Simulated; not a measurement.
# Magnetic order in a calculation of VS₂

VS₂ (space group P1̄, No. 2). Collinear spins, PBEsol+U. Arrows show the moments; their direction in space is only a way to draw them. Other atoms are drawn small. Thin lines mark a cell that repeats in the calculation.

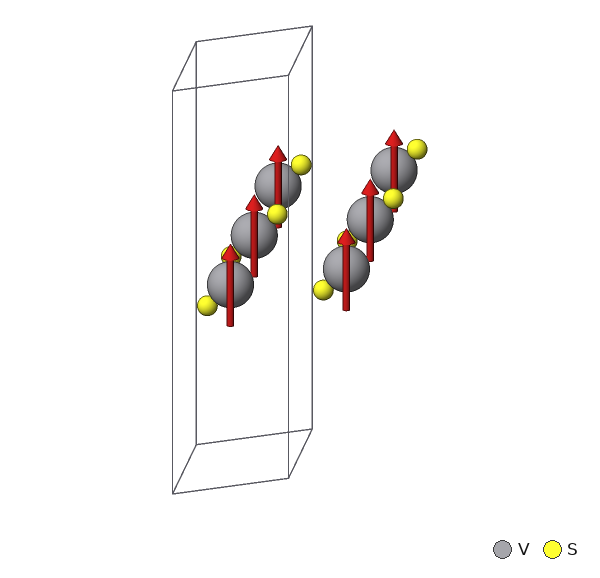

The V atoms carry 1.17 μB each, as the program attributes them to the atoms. Weaker moments, up to 0.15 μB on S, have no arrow. The cell that ran holds one such atom, so the moments of all V atoms are parallel by construction. One run doesn't tell whether another order has a lower energy.

Measured cost: 76 s on 4 threads of Arm Neoverse V1, shared host (SCF, PBEsol+U, spin-polarised, VS2, 3 atoms, k-mesh 10×10×4, cutoff 420 eV).
